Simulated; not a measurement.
# InP (F-43m): modes against biaxial strain in the (001) plane, part 2 of 3

Wanted: the shifts of the zone-centre modes of InP (F-43m) with strain.

DFT PBE, scalar-relativistic, plane waves, PAW; PAW set soft_1.

So far. Step 4 (Tight relaxation): The forces vanish by symmetry and the pressure is 0.007 GPa, within the tolerances set. The cell now holds 26.46 Å³/atom.

The database entry behind the starting cell differs from later determinations by our own check (0.1 to 0.3 % short, probably kX units), so it need not match the best structure at ambient conditions.

In doubt: the program warns that the response may not be converged on this k-mesh (step 5), which bears on the force constants and all frequencies.

### 5. Modes at rest

The modes at rest are the reference of the series, and the response to a field gives the dielectric tensor and the Born charges.

The input, input.yaml:

```yaml
crystal:
  lattice:
    - [0.0, 2.9798598427, 2.9798598427]
    - [2.9798598427, 0.0, 2.9798598427]
    - [2.9798598427, 2.9798598427, 0.0]
  atoms:
    - { symbol: P, position: [0.75, 0.75, 0.75] }
    - { symbol: In, position: [0.0, 0.0, 0.0] }
kpoints:
  mp_grid: { grid: [20, 20, 20] }
hamiltonian:
  xc: pbe
  pseudopotentials: { kind: paw, paw: { folder: soft_1 } }
scf:
  occupations: { method: fixed }
output:
  eigenvalues: true
phonons:
  method: dfpt
  dielectric: true
  rigid_motions: translations
```

On the command line:

```sh
$ dft run input.yaml --threads 4 --pin off --max-ram 10240MiB --backend cpu --events-out ev --progress --plain --runs-dir out
```

Numbers of over 12 decimals in the logs are rounded to 6 here.

Log:

```text
[...]
Crystal: 2 atoms, lattice volume = 52.920 Å³
Basis set: ecut = 420 eV, 1037 PW (Γ), exchange–correlation on 60×60×60 points (8 copies of the dense FFT grid, shifted against one another)
Bands: 13, of which v1, the nominal top of the filled ones, is band 9 counted from 1 (8 counted from 0)
Symmetry: 24 space group operations
k-points: 1166 of 8000 (irreducible under 4 space group operations, time reversal used)
[...]
SCF iter   1: F=—  HF=-6354.283949 eV  |F-HF|=—  |Δ(HF+E_count)|=         —  Δρ=3.29e-2  dr2=8.34e-1  ethr=3.10e-3  ⟨swp⟩=5.0  Hψ=81772  notcnv=0  defer=2212
[...]
SCF iter   8: F=-6354.076963 eV  HF=-6354.076963 eV  |F-HF|=3.27e-11  |Δ(HF+E_count)|=   1.91e-9  Δρ=3.56e-7  dr2=5.94e-11  ethr=1.00e-12  ⟨swp⟩=9.4  Hψ=123081  notcnv=0
SCF 1 converged in 8 iterations: F = -6354.076963 eV  dr2 = 5.94e-11
[...]
NSCF: frozen V_eff on 1 k-points
DFPT response loops at Γ: preconditioner auto → none (the input reference at scf.mixing.eps_inf says where Resta's filter doesn't serve); β = 0.50; Broyden in place of MSR1
── the response to a field inside a basis, on 22×22×22 k-points: an SCF that follows is theirs, and a resumed run solves both again ──
Bands: 10, of which v1, the nominal top of the filled ones, is band 9 counted from 1 (8 counted from 0)
k-points: 1012
[...]
Eigensolver: Dense (1012 Hₖ)
SCF iter   1: F=—  HF=-6354.074788 eV  |F-HF|=—  |Δ(HF+E_count)|=         —  Δρ=1.17e-4  dr2=1.18e-6  ethr=1.00e-1
[...]
SCF iter   3: F=-6354.074790 eV  HF=-6354.074790 eV  |F-HF|=2.07e-8  |Δ(HF+E_count)|=   6.34e-7  Δρ=1.14e-5  dr2=4.10e-8  ethr=1.94e-9
SCF 1 converged in 3 iterations: F = -6354.074790 eV  dr2 = 4.10e-8
[...]
WARN: field response: ε∞ stands inside a basis, on 22×22×22 points; the force constants stand on the 20×20×20 k-mesh, whose period is 10.49 times the interband length at k = (0.0000, 0.0000, 0.0000), direct gap 0.441 eV, under 14: take them and everything formed from them as unconverged, and compare with a denser kpoints.mp_grid
SCF converged after 8 iterations
Free energy (F): -6354.076963 eV
[...]
Internal energy: -6354.076963 eV  (E = F + TS)
E sigma→0 (E₀):  -6354.076963 eV
Fermi energy:    6.408152 eV
[...]
--- Band table (eV; the first three rows and the last of 1166) ---
  k-point 0: bands = [... 5 lower, -4.7771, 6.4082, 6.4082, 6.4082, 6.8490, 10.4955, 10.4955, 10.4955]
  k-point 1: bands = [... 5 lower, -4.7504, 5.9197, 6.3781, 6.3781, 7.2581, 10.4944, 10.5422, 10.5422]
  k-point 2: bands = [... 5 lower, -4.6712, 5.2211, 6.2946, 6.2946, 7.7038, 10.5389, 10.6703, 10.6703]
  k-point 1165: bands = [... 5 lower, -2.5529, 1.0107, 3.6611, 3.7166, 10.5832, 10.6937, 11.8510, 12.6141]
--- Phonons (Γ-DFPT): 2 representative perturbations + reference, on 1166 of 8000 k-points (Σ response iterations 6) ---
  k mesh reduced under 4 symmetry operations, with k and −k counted as one. Each operation leaves every solved perturbation unchanged. A smaller set is not considered because the run solves the response to a homogeneous field
  ASR residual: 9.768e-5 → 0.000e0 eV/Å²; symmetrization residual: 1.412e-6 eV/Å²
  ASR residual per site (eV/Å²): 9.77e-5 4.89e-5
  Γ frequencies (cm⁻¹): 0.00 0.00 0.00 284.13 284.13 284.13
  ε∞ (high-frequency dielectric tensor):
       11.879262     0.000000    -0.000000
        0.000000    11.879262     0.000000
       -0.000000     0.000000    11.879262
  ε⁰ (static dielectric tensor: ions relaxed, cell fixed):
       15.081916    -0.000000    -0.000000
       -0.000000    15.081916     0.000000
       -0.000000     0.000000    15.081916
  ε⁰ − ε∞ (ionic part):
        3.202653    -0.000000    -0.000000
       -0.000000     3.202653     0.000000
       -0.000000     0.000000     3.202653
  softest optical mode at Γ: 284.13 cm⁻¹; the repairs (sum rule, projections) moved no ω² at Γ by more than (0.97 cm⁻¹)²
  Born effective charges Z* (e; rows j = field, columns β = displacement):
    site 0:
        -2.60435    0.00000    0.00000
         0.00000   -2.60435   -0.00000
         0.00000   -0.00000   -2.60435
    site 1:
         2.60435   -0.00000   -0.00000
        -0.00000    2.60435    0.00000
        -0.00000    0.00000    2.60435
  Z* charge neutrality: 2.144e-4 e pre-enforcement
  solved inside a basis spanned on kpoints, on 22×22×22 k-points transformed towards the longest dipole: ε∞ is read to err by 3.6e-2, Z* by 1.4e-2 e (field_mesh: kpoints solves on kpoints); Z* is corrected for what the basis lacks
  optical modes at Γ without the LO–TO term, one row a degenerate level:
      ω (cm⁻¹)  modes    IR ((D/Å)²/amu)
        284.13      3            19.2447
  optical modes at Γ + LO–TO along q̂ = [1.0000, 0.0000, 0.0000]:
      ω (cm⁻¹)  modes    IR ((D/Å)²/amu)
        284.13      2            12.8298
        320.14      1             6.4149
  optical modes at Γ + LO–TO along q̂ = [0.0000, 1.0000, 0.0000]:
      ω (cm⁻¹)  modes    IR ((D/Å)²/amu)
        284.13      2            12.8298
        320.14      1             6.4149
  optical modes at Γ + LO–TO along q̂ = [0.0000, 0.0000, 1.0000]:
      ω (cm⁻¹)  modes    IR ((D/Å)²/amu)
        284.13      2            12.8298
        320.14      1             6.4149
```

The job ended after 2.5 min (4 threads of Arm Neoverse V1, shared host; peak memory 3.1 GiB; 9.6 min of CPU time).

This step gave:

| Property | Result |
| --- | --- |
| sum-rule residual before enforcement | 9.77e-5 eV/Å² |
| miss of the charge sum rule | 2.14e-4 e |
| estimated error of the dielectric tensor | 0.03636 |
| estimated error of the Born charges | 0.01377 e |
| point group | -43m |
| highest optical mode at the zone centre (no LO-TO term) | 284.1 cm⁻¹ |
| lowest optical zone-centre mode | 284.1 cm⁻¹ |
| mean high-frequency dielectric constant | 11.88 |
| largest Born charge (third of the trace) | -2.604 e |
| mean static dielectric constant | 15.08 |
| top of the zone-centre spectrum with the field | 320.1 cm⁻¹ |

Without the LO-TO term. Patterns of degenerate modes are one choice out of their space. The modes at Γ (shares of kinetic energy by element, %):

```
mode  frequency (cm⁻¹)  symmetry  P %  In %
   1               0.0  acoustic   21    79
   2               0.0  acoustic   21    79
   3               0.0  acoustic   21    79
   4             284.1        T2   79    21
   5             284.1        T2   79    21
   6             284.1        T2   79    21
```

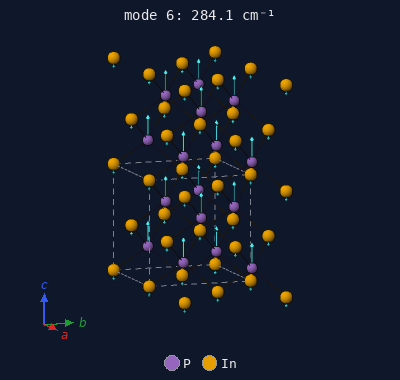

Displacement patterns of mode 6 at Γ; arrows are exaggerated. Bonds to atoms that aren't drawn are left out. 2×1×2 conventional cells are drawn. Some periodic images of atoms are drawn too.

Optical modes at the zone centre, without and with the macroscopic field of the longitudinal modes; each column is sorted by frequency, so a row need not hold one and the same mode. Modes with and without the field, by row:

```
rank among optical modes  no field (cm⁻¹)  q along (1, 0, 0) (cm⁻¹)
                       1            284.1                     284.1
                       2            284.1                     284.1
                       3            284.1                     320.1
```

Born charge (rows field, columns displacement) (e), principal values of the symmetric part by kind of site:

```
atom  atoms with these values    low  middle   high   mean
  P1                        1  -2.60   -2.60  -2.60  -2.60
 In2                        1   2.60    2.60   2.60   2.60
```

In full for In2:

```
2.60 0.00 0.00
0.00 2.60 0.00
0.00 0.00 2.60
```

High-frequency dielectric tensor:

```
11.88  0.00  0.00
 0.00 11.88  0.00
 0.00  0.00 11.88
```

Static dielectric tensor (ions relaxed, fixed cell):

```
15.08  0.00  0.00
 0.00 15.08  0.00
 0.00  0.00 15.08
```

Transverse modes. Lines of the infrared spectrum (strongest = 100):

```
position (cm⁻¹)  label  relative intensity
            284     T2                 100
```

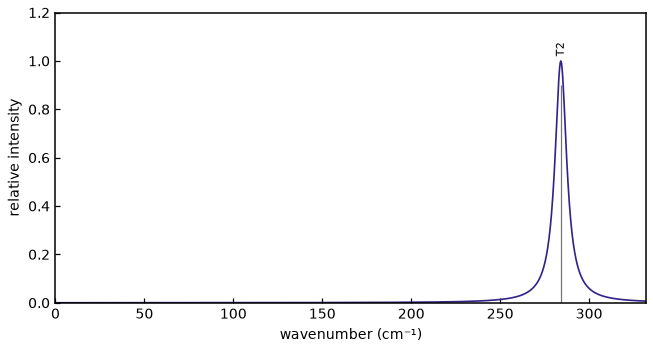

The infrared spectrum, broadened with Lorentzians of width 8 cm⁻¹; bars mark the lines.

Before it was imposed, the acoustic sum rule was missed by 9.8e-5 eV/Å² and the charge sum rule by 2.1e-4 e. Small misses are needed for a sound result but don't prove that mesh and cutoff are converged. The lowest optical mode is real, 284 cm⁻¹.

The log warns of the k mesh: “the force constants stand on the 20×20×20 k-mesh, whose period is 10.49 times the interband length at k = (0.0000, 0.0000, 0.0000), direct gap 0.441 eV, under 14: take them and everything formed from them as unconverged”. So the frequencies of this run count as unconverged too.

### 6. A member of the series: biaxial strain of +3 % in the (001) plane

The cell takes a biaxial strain of +3 % in the (001) plane. The strained lengths are held, while the rest of the cell and the atoms relax.

The input, input.yaml:

```yaml
crystal:
  lattice:
    - [0.0, 3.0692556379, 2.9164558254]
    - [3.0692556379, 0.0, 2.9164558254]
    - [3.0692556379, 3.0692556379, 0.0]
  atoms:
    - { symbol: P, position: [0.75, 0.75, 0.75] }
    - { symbol: In, position: [0.0, 0.0, 0.0] }
  conventional_axes: [[-1, 1, 1], [1, -1, 1], [1, 1, -1]]
kpoints:
  mp_grid: { grid: [20, 20, 20] }
hamiltonian:
  xc: pbe
  pseudopotentials: { kind: paw, paw: { folder: soft_1 } }
scf:
  occupations: { method: gaussian, width: 0.02 }
output:
  forces: true
  stress: true
  eigenvalues: true
relax:
  adjacent_minimum: "off"
  f_tol: 0.001
  max_steps: 60
  cell: { stress_tol: 0.01, fix: [a, b, gamma] }
```

Log:

```text
[...]
Crystal: 2 atoms, lattice volume = 54.948 Å³
Basis set: ecut = 420 eV, 1081 PW (Γ), exchange–correlation on 60×60×60 points (8 copies of the dense FFT grid, shifted against one another)
Bands: 13, of which v1, the nominal top of the filled ones, is band 9 counted from 1 (8 counted from 0)
Symmetry: 8 space group operations
[...]
k-points: 641 of 8000 (time reversal used)
[...]
k-point 640: bands = [... 5 lower, -2.7476, 0.9049, 3.8172, 3.8172, 7.8013, 8.0025, 15.1445, 15.1445]
--- Relaxed structure (3 steps of the walk, 3 accepted, 1 SCFs on fresh bases) ---
[...]
cell:  # Å, volume = 54.3335 Å³
    - [0, 3.0692556379, 2.883843]
    - [3.0692556379, 0, 2.883843]
    - [3.0692556379, 3.0692556379, 0]
  atoms:
    - { symbol: P, position: [0.750000, 0.750000, 0.750000] }
    - { symbol: In, position: [0, 0, 0] }
[key lines of the parts left out:]
SCF converged after 6 iterations
Free energy (F): -6354.053494 eV
Fermi energy:    6.317216 eV
P = ⅓ Tr σ = -1.5366 GPa (-15.366 kbar)
```

Wall time 49 s (4 threads); peak memory 0.85 GiB.

Step by step:

```
step  energy less that of the first step (eV)  largest force component (eV/Å)  pressure (GPa)  volume (Å³)
   1                                   0.0000                          0.0000           -2.08        54.95
   2                                  -0.0016                          0.0000           -1.56        54.36
   3                                  -0.0016                          0.0000           -1.54        54.33
  4*                                  -0.0015                          0.0000           -1.54        54.33
```

Relaxation steps marked * repeat the geometry before them on a plane-wave basis chosen anew for their cell, so energy and pressure can jump there.

Forces are held to the 8 operations that the run works with; a distortion that breaks them can't arise in this run.

```
conventional cell, symmetrised  before  after  change
                         a (Å)   4.341  4.341  -0.0 %
                         b (Å)   4.341  4.341  -0.0 %
                         c (Å)   5.833  5.768  -1.1 %
              volume (Å³/atom)   27.47  27.17  -1.1 %
```

The relaxed structure:

```cif
data_structure
_symmetry_space_group_name_H-M 'P 1'
_symmetry_Int_Tables_number 1
_cell_length_a 4.2115
_cell_length_b 4.2115
_cell_length_c 4.3406
_cell_angle_alpha 58.981
_cell_angle_beta 58.981
_cell_angle_gamma 62.038
_cell_volume 54.33
loop_
_atom_site_label
_atom_site_type_symbol
_atom_site_fract_x
_atom_site_fract_y
_atom_site_fract_z
_atom_site_occupancy
P1 P 0.75000 0.75000 0.75000 1
In2 In 0.00000 0.00000 0.00000 1
```

This step gave:

```yaml
pressure: -1.537 GPa
volume_per_atom: 27.17 Å³
gap_on_the_k_mesh: 0.1133 eV
```

The forces vanish by symmetry.

### 7. Modes of this member: biaxial strain of +3 % in the (001) plane

The zone-centre modes follow for biaxial strain of +3 % in the (001) plane.

input.yaml, the sections that differ from step 6:

```yaml
crystal:
  lattice:
    - [0.0, 3.0692556379, 2.8838425727]
    - [3.0692556379, 0.0, 2.8838425727]
    - [3.0692556379, 3.0692556379, 0.0]
  atoms:
    - { symbol: P, position: [0.75, 0.75, 0.75] }
    - { symbol: In, position: [0.0, 0.0, 0.0] }
output:
  eigenvalues: true
phonons:
  method: dfpt
# kpoints, hamiltonian, scf: as in step 6
# relax: removed
```

Log:

```text
zone centre: on kpoints.mp_grid the ground state, and the responses unless they are solved on pairs of k-points, stand on 1166 of the mesh's 8000 k-points, reduced under 4 symmetry operations, with k and −k counted as one. Each operation leaves every solved displacement unchanged or reverses it
[...]
Crystal: 2 atoms, lattice volume = 54.333 Å³
Basis set: ecut = 420 eV, 1057 PW (Γ), exchange–correlation on 60×60×60 points (8 copies of the dense FFT grid, shifted against one another)
Bands: 13, of which v1, the nominal top of the filled ones, is band 9 counted from 1 (8 counted from 0)
Symmetry: 8 space group operations
k-points: 1166 of 8000 (irreducible under 4 space group operations, time reversal used)
[...]
SCF iter   1: F=—  HF=-6354.251923 eV  |F-HF|=—  |Δ(HF+E_count)|=         —  Δρ=3.19e-2  dr2=8.14e-1  ethr=3.10e-3  ⟨swp⟩=6.7  Hψ=106600  notcnv=0
[...]
SCF iter   9: F=-6354.053494 eV  HF=-6354.053494 eV  |F-HF|=5.46e-12  |Δ(HF+E_count)|=  3.55e-11  Δρ=8.34e-8  dr2=5.23e-12  ethr=1.00e-12  ⟨swp⟩=8.0  Hψ=88248  notcnv=0
SCF 1 converged in 9 iterations: F = -6354.053494 eV  dr2 = 5.23e-12
[...]
SCF converged after 9 iterations
Free energy (F): -6354.053494 eV
[...]
Internal energy: -6354.053494 eV  (E = F + TS)
E sigma→0 (E₀):  -6354.053494 eV
Fermi energy:    6.317214 eV
[...]
--- Band table (eV; the first three rows and the last of 1166) ---
  k-point 0: bands = [... 5 lower, -4.9162, 6.0107, 6.0107, 6.2606, 6.3739, 10.1303, 10.2340, 10.2340]
  k-point 1: bands = [... 5 lower, -4.8907, 5.5525, 5.9792, 6.1597, 6.8339, 10.1256, 10.2764, 10.2780]
  k-point 2: bands = [... 5 lower, -4.8149, 4.8759, 5.8916, 6.0840, 7.2805, 10.1398, 10.3904, 10.4205]
  k-point 1165: bands = [... 5 lower, -2.7476, 0.9049, 3.8172, 3.8172, 7.8013, 8.0025, 15.1445, 15.1445]
[...]
ASR residual: 7.543e-5 → 0.000e0 eV/Å²; symmetrization residual: 2.501e-6 eV/Å²
  ASR residual per site (eV/Å²): 7.54e-5 2.18e-5
  Γ frequencies (cm⁻¹): 0.00 0.00 0.00 270.01 274.30 274.30
  non-analytic LO–TO correction: not included (Born effective charges unavailable; polar crystals: no LO–TO splitting at Γ)
```

Elapsed: 89 s, on 4 threads; peak memory 2.4 GiB.

This step gave:

| Item | Value |
| --- | --- |
| sum-rule residual before enforcement | 7.54e-5 eV/Å² |
| point group | -42m |
| highest optical mode at the zone centre (no LO-TO term) | 274.3 cm⁻¹ |
| lowest optical zone-centre mode | 270.0 cm⁻¹ |

Without the LO-TO term. Patterns of degenerate modes are one choice out of their space. The modes at Γ (shares of kinetic energy by element, %):

```
mode  frequency (cm⁻¹)  symmetry  P %  In %
   1               0.0  acoustic   21    79
   2               0.0  acoustic   21    79
   3               0.0  acoustic   21    79
   4             270.0        B2   79    21
   5             274.3         E   79    21
   6             274.3         E   79    21
```

Without the LO-TO term the lowest optical mode is real, 270 cm⁻¹, and the highest lies at 274.3 cm⁻¹.

### 8. A member of the series: biaxial strain of -4 % in the (001) plane

The cell takes a biaxial strain of -4 % in the (001) plane. The strained lengths are held, while the rest of the cell and the atoms relax.

input.yaml, the sections that differ from step 7:

```yaml
crystal:
  lattice:
    - [0.0, 2.8606654491, 3.0726396818]
    - [2.8606654491, 0.0, 3.0726396818]
    - [2.8606654491, 2.8606654491, 0.0]
  atoms:
    - { symbol: P, position: [0.75, 0.75, 0.75] }
    - { symbol: In, position: [0.0, 0.0, 0.0] }
  conventional_axes: [[-1, 1, 1], [1, -1, 1], [1, 1, -1]]
output:
  forces: true
  stress: true
  eigenvalues: true
relax:
  adjacent_minimum: "off"
  f_tol: 0.001
  max_steps: 60
  cell: { stress_tol: 0.01, fix: [a, b, gamma] }
# kpoints, hamiltonian, scf: as in step 7
# phonons: removed
```

Log:

```text
[...]
Crystal: 2 atoms, lattice volume = 50.289 Å³
Basis set: ecut = 420 eV, 967 PW (Γ), exchange–correlation on 60×60×60 points (8 copies of the dense FFT grid, shifted against one another)
Bands: 13, of which v1, the nominal top of the filled ones, is band 9 counted from 1 (8 counted from 0)
Symmetry: 8 space group operations
[...]
k-points: 641 of 8000 (time reversal used)
[...]
k-point 640: bands = [... 5 lower, -2.3813, 0.8881, 4.9509, 4.9509, 9.0188, 9.6737, 15.5186, 16.4695]
--- Relaxed structure (3 steps of the walk, 3 accepted, 1 SCFs on fresh bases) ---
[...]
cell:  # Å, volume = 50.7847 Å³
    - [0, 2.8606654491, 3.102904]
    - [2.8606654491, 0, 3.102904]
    - [2.8606654491, 2.8606654491, 0]
  atoms:
    - { symbol: P, position: [0.75, 0.75, 0.750000] }
    - { symbol: In, position: [0, 0, 0] }
[key lines of the parts left out:]
SCF converged after 6 iterations
Free energy (F): -6354.028431 eV
Fermi energy:    7.299187 eV
P = ⅓ Tr σ = 2.5491 GPa (25.491 kbar)
```

Wall time 49 s (4 threads); peak memory 0.81 GiB; 3.2 min of CPU time.

Step by step:

```
step  energy less that of the first step (eV)  largest force component (eV/Å)  pressure (GPa)  volume (Å³)
   1                                   0.0000                          0.0000            3.30        50.29
   2                                  -0.0016                          0.0000            2.51        50.81
   3                                  -0.0017                          0.0000            2.55        50.78
  4*                                  -0.0017                          0.0000            2.55        50.78
```

Relaxation steps marked * repeat the geometry before them on a plane-wave basis chosen anew for their cell, so energy and pressure can jump there.

Forces are held to the 8 operations that the run works with; a distortion that breaks them can't arise in this run.

```
conventional cell, symmetrised  before  after  change
                         a (Å)   4.046  4.046  +0.0 %
                         b (Å)   4.046  4.046  +0.0 %
                         c (Å)   6.145  6.206  +1.0 %
              volume (Å³/atom)   25.14  25.39  +1.0 %
```

The relaxed structure:

```xyz
2
Lattice="0.0000 2.8607 3.1029 2.8607 0.0000 3.1029 2.8607 2.8607 0.0000" Properties=species:S:1:pos:R:3 pbc="T T T"
P     4.2910    4.2910    4.6544
In    0.0000    0.0000    0.0000
```

This step gave:

```yaml
pressure: 2.549 GPa
gap_on_the_k_mesh: 0.4854 eV
volume_per_atom: 25.39 Å³
```

The forces vanish by symmetry.

[end of part 2 of 3]

[Logs are printed without paths, hosts, clocks, repeated set-up lines and the standing remarks that a program may print on its own settings, such as how far it seeks lower states.]

[Hosts, paths, dates, database ids (printed as entryN), source tags and the programs' standing remarks are cut or masked in the printed files.]
